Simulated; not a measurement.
# CuI (Marshite): Hubbard U and Hund's J by constrained RPA, part 2 of 2

How strongly is the local Coulomb interaction screened in CuI (Marshite)?

Non-magnetic LDA, then constrained RPA, plane waves, PAW.

So far. Step 2 (LDA bands and orbital weights): The gap is direct, at Γ. The pressure of -4 GPa says that this functional would shrink the cell; it is kept. Step 3 (Constrained RPA: Cu d, bands v5 to v1, 6×6×6 mesh …): On the Cu d shell, screening brings the on-site interaction from 21.7 eV down to U = 4.85 eV.

The database entry behind the starting cell differs from later determinations by our own check (about 0.15 % long (mineral sample)), so it need not match the best structure at ambient conditions.

## 4. Constrained RPA: Cu d + anion p, bands v8 to v1, 6×6×6 mesh, medium accuracy

Level of this step: constrained RPA on LDA, plane waves, PAW.

input.yaml reads:

```yaml
crystal:
  lattice:
    - [-3.0315, -3.0315, 0.0]
    - [-3.0315, 0.0, -3.0315]
    - [0.0, -3.0315, -3.0315]
  atoms:
    - { symbol: Cu, position: [0.25, 0.25, 0.25] }
    - { symbol: I, position: [0.0, 0.0, 0.0] }
kpoints:
  mp_grid: { grid: [6, 6, 6] }
hamiltonian:
  xc: lda
scf:
  occupations: { method: gaussian, width: 0.08 }
  n_extra_bands: 19
  max_iter: 150
output:
  crpa:
    kmesh: [6, 6, 6]
    target_bands: [v8, v1]
    projections: [{ species: Cu, l: d, shell: 3 }, { species: I, l: p, shell: 5 }]
  local_orbitals:
    kmesh: [6, 6, 6]
    orbitals: [{ species: Cu, l: d, shell: 3 }, { species: I, l: p, shell: 5 }]
    window: { bands: [v8, v1] }
    seedname: lo
```

On the command line:

```sh
> dft run input.yaml --threads 4 --pin off --max-ram 9216MiB --backend cpu --events-out ev --progress --plain --runs-dir out
```

Numbers of over 12 decimals in the logs are rounded to 6 here.

Log:

```text
[...]
Crystal: 2 atoms, lattice volume = 55.719 Å³
Basis set: ecut = 420 eV, 1067 PW (Γ)
Bands: 37, of which v1, the nominal top of the filled ones, is band 18 counted from 1 (17 counted from 0)
Symmetry: 24 space group operations
[...]
k-points: 16 of 216 (time reversal used)
[...]
SCF iter   1: F=—  HF=-13911.721884 eV  |F-HF|=—  |Δ(HF+E_count)|=         —  Δρ=1.03e-2  dr2=2.61e-2  ethr=1.77e-3  ⟨swp⟩=5.6  Hψ=2813  notcnv=0  defer=107
[...]
SCF iter   6: F=-13911.714482 eV  HF=-13911.714482 eV  |F-HF|=2.87e-10  |Δ(HF+E_count)|=   3.31e-7  Δρ=4.30e-6  dr2=6.09e-9  ethr=2.78e-10  ⟨swp⟩=8.6  Hψ=3460  notcnv=0
SCF 1 converged in 6 iterations: F = -13911.714482 eV  dr2 = 6.09e-9
[...]
cRPA screening: q 1/216
cRPA screening: q 2/216
cRPA screening: q 8/216 (q-point 3)
cRPA screening: q 14/216 (q-point 4)
cRPA screening: q 17/216 (q-point 8)
cRPA screening: q 23/216 (q-point 9)
cRPA screening: q 35/216 (q-point 10)
cRPA screening: q 47/216 (q-point 11)
cRPA screening: q 59/216 (q-point 12)
cRPA screening: q 65/216 (q-point 15)
[...]
cRPA screening: q 198/216 (q-point 89)
cRPA screening: q 204/216 (q-point 94)
cRPA screening: q 210/216 (q-point 95)
cRPA screening: q 216/216 (q-point 130)
SCF converged after 6 iterations
Free energy (F): -13911.714482 eV
[...]
Internal energy: -13911.714482 eV  (E = F + TS)
E sigma→0 (E₀):  -13911.714482 eV
Fermi energy:    8.246608 eV
[...]
--- Band table (eV; the first three rows and the last of 16) ---
  k-point 0: bands = [... 14 lower, 5.8665, 7.7746, 7.7746, 7.7746, 8.7112, 12.6462, 12.6462, 12.6462, ... 15 higher]
  k-point 1: bands = [... 14 lower, 5.8575, 6.8607, 7.5773, 7.5773, 9.6914, 12.5857, 12.9940, 12.9940, ... 15 higher]
  k-point 2: bands = [... 14 lower, 5.8680, 6.1643, 7.2242, 7.2242, 9.8925, 13.2522, 13.2522, 14.0637, ... 15 higher]
  k-point 15: bands = [... 14 lower, 5.8246, 5.9476, 6.1422, 6.4328, 11.5520, 11.6335, 14.8040, 14.8570, ... 15 higher]
[...]
χ-basis size per q: N_G = 181..212
[...]
Each shell's averages of U are screened by what lies outside the whole window alone: parameters of one model of all the shells.
[...]
screened: U = 5.8667 eV, U' = 4.4500 eV, J = 0.7134 eV
      screened, to within: U = 2.2e-2 eV, U' = 2.2e-2 eV, J = 1.3e-3 eV
      bare: V = 25.9768 eV, V' = 24.2111 eV, J = 0.8855 eV
    Site 1, 5P, 3 of 3 p orbitals (Wannier functions 6, 7, 8; wannier90's mr 1, 2, 3):
      screened: U = 2.7943 eV, U' = 2.1994 eV, J = 0.3550 eV
      screened, to within: U = 4.1e-3 eV, U' = 4.1e-3 eV, J = 7.0e-4 eV
      bare: V = 9.7708 eV, V' = 8.7657 eV, J = 0.6235 eV
[...]
```

Elapsed: 15 min, on 4 threads of Arm Neoverse V1, shared host; peak memory 0.76 GiB; 58 min of CPU time.

Numbers from this step:

* U: 5.867 eV
* U prime (inter-orbital): 4.450 eV
* J: 0.7134 eV
* bare V: 25.98 eV
* bare J: 0.8855 eV
* stated bound on U: 0.02194 eV
* U over bare V: 0.2258
* electrons in the window: 16
* head of the constrained inverse dielectric matrix: 0.1285
* least eigenvalue of the projection's overlap: 0.6620
* target functions: 8
* bands in the sums: 36
* r.m.s. miss of the model bands: 0.007992 eV
* width of the target bands: 5.584 eV
* weight of the projected orbitals in the window: 0.9548

On the Cu d shell, screening brings the on-site interaction from 26.0 eV down to U = 5.87 eV.

Kanamori averages over each shell's functions. Crpa shells, by row:

| site | element | shell | orbitals | U (eV) | U' (eV) | J (eV) | bare V (eV) | bare V' (eV) | bare J (eV) | bound on U (eV) |
| --- | --- | --- | --- | --- | --- | --- | --- | --- | --- | --- |
| 1 | Cu | 3D | 5 | 5.867 | 4.45 | 0.7134 | 25.98 | 24.21 | 0.8855 | 0.02194 |
| 2 | I | 5P | 3 | 2.794 | 2.199 | 0.355 | 9.771 | 8.766 | 0.6235 | 0.00402 |

Projected local orbitals of the target window. The electronic bands at the labelled points (eV, zero at the Fermi level; # counts the bands kept):

| point | #5 | #6 | #7 | #8 |
| --- | --- | --- | --- | --- |
| Γ | -2.38 | -0.47 | -0.47 | -0.47 |
| X | -2.33 | -2.29 | -2.01 | -2.01 |
| U | -2.35 | -2.24 | -2.03 | -1.75 |
| jump to K | -2.35 | -2.24 | -2.03 | -1.75 |
| Γ | -2.38 | -0.47 | -0.47 | -0.47 |
| L | -2.35 | -2.31 | -1.19 | -1.19 |
| W | -2.43 | -2.30 | -2.13 | -1.77 |
| X | -2.33 | -2.29 | -2.01 | -2.01 |

The same for Kohn-Sham, solved directly:

| point | #5 | #6 | #7 | #8 |
| --- | --- | --- | --- | --- |
| Γ | -2.38 | -0.47 | -0.47 | -0.47 |
| X | -2.33 | -2.29 | -2.01 | -2.01 |
| U | -2.35 | -2.24 | -2.03 | -1.75 |
| K | -2.35 | -2.24 | -2.03 | -1.75 |
| Γ | -2.38 | -0.47 | -0.47 | -0.47 |
| L | -2.35 | -2.31 | -1.19 | -1.19 |
| W | -2.43 | -2.30 | -2.13 | -1.77 |
| X | -2.33 | -2.29 | -2.01 | -2.01 |

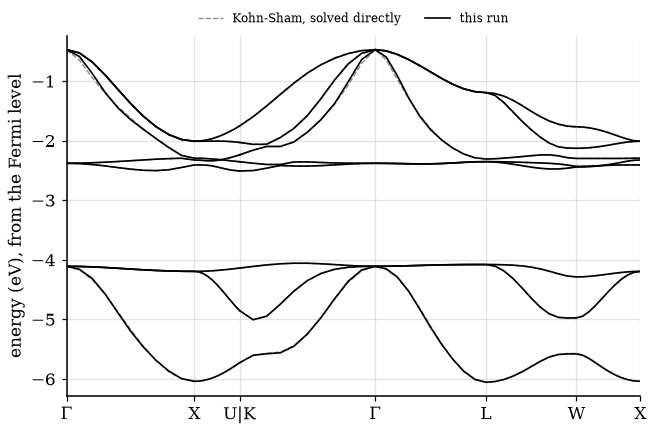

Electronic bands along the path; dashed: Kohn-Sham, solved directly.

Onsite levels, by row:

| orbital | level less Fermi level (eV) |
| --- | --- |
| Cu1 dz2 | -2.364 |
| Cu1 dxz | -2.335 |
| Cu1 dyz | -2.335 |
| Cu1 dx2-y2 | -2.364 |
| Cu1 dxy | -2.335 |
| I2 pz | -4.13 |
| I2 px | -4.13 |
| I2 py | -4.13 |

Largest distinct elements between sites. Hoppings, by row:

| from | to | cell | distance (Å) | t (eV) |
| --- | --- | --- | --- | --- |
| I2 pz | Cu1 dxy | 0 0 -1 | 2.625 | 0.4207 |
| I2 pz | I2 px | 0 1 0 | 4.287 | 0.265 |
| I2 pz | Cu1 dz2 | 0 0 -1 | 2.625 | 0.232 |
| I2 pz | I2 pz | -1 0 1 | 4.287 | 0.2212 |
| Cu1 dx2-y2 | I2 py | 0 0 1 | 2.625 | -0.2009 |
| I2 pz | Cu1 dyz | 0 -1 0 | 2.625 | 0.1847 |
| I2 py | Cu1 dz2 | 0 -1 0 | 2.625 | 0.116 |
| I2 px | I2 pz | 0 0 1 | 4.287 | 0.0705 |
| I2 px | I2 px | -1 1 0 | 4.287 | -0.0437 |
| Cu1 dyz | Cu1 dxz | -1 0 1 | 4.287 | -0.0272 |
| I2 px | I2 py | 0 -2 2 | 8.574 | -0.0247 |
| I2 py | I2 py | 0 2 -2 | 8.574 | 0.0235 |

## 5. The windows together

Times are wall times on 4 threads of Arm Neoverse V1, shared host, good to a factor of about two.

| target | bands | functions | width (eV) | bare V (eV) | U (eV) | U′ (eV) | J (eV) | U/V | time |
| --- | --- | --- | --- | --- | --- | --- | --- | --- | --- |
| Cu d | v5–v1 | 5 | 2.04 | 21.68 | 4.85 | 3.71 | 0.58 | 0.22 | 8.4 min |
| Cu d + anion p | v8–v1 | 8 | 5.58 | 25.98 | 5.87 | 4.45 | 0.71 | 0.23 | 15 min |

## 6. Summary of results

| Quantity | Value |
| --- | --- |
| Cu d | U 4.85 eV, U′ 3.71 eV, J 0.58 eV, bare V 21.7 eV |
| Cu d + anion p | U 5.87 eV, U′ 4.45 eV, J 0.71 eV, bare V 26.0 eV |
| method | constrained RPA on non-magnetic LDA, 6×6×6 mesh, static |

For Cu d, screening cuts the on-site interaction from 21.68 eV to 4.85 eV (22 %), while J goes only from 0.72 eV to 0.58 eV: the monopole is screened far more than the multipoles. U − 2J differs from U′ by −0.01 eV, so the Kanamori relation holds well. U is 2.4 times the width of the target bands. With the window Cu d + anion p U becomes 5.87 eV and the bare V 25.98 eV, so U/V goes from 0.22 to 0.23; the change follows the shape of the functions more than the screening. The window Cu d is full, so it holds no transition to leave out and its U is the fully screened RPA value. The window Cu d + anion p is full, so it holds no transition to leave out and its U is the fully screened RPA value. The parent state is non-magnetic and the interaction static (zero frequency); U depends on the window and the orbitals, so it belongs to this model alone. A window that holds the anion p bands defines a model with explicit ligands; its U belongs to that model and is not the U of DFT+U.

[Paths, hosts, dates, memory and timing lines, banners, echoed tables and standing remarks are left out of the program output.]

[Logs are printed without paths, hosts, clocks, repeated set-up lines and the standing remarks that a program may print on its own settings, such as how far it seeks lower states.]

[Runs of the session that timed out or met a known fault of the program may be left out.]

[Hosts, paths, dates, database ids (printed as entryN), source tags and the programs' standing remarks are cut or masked in the printed files.]
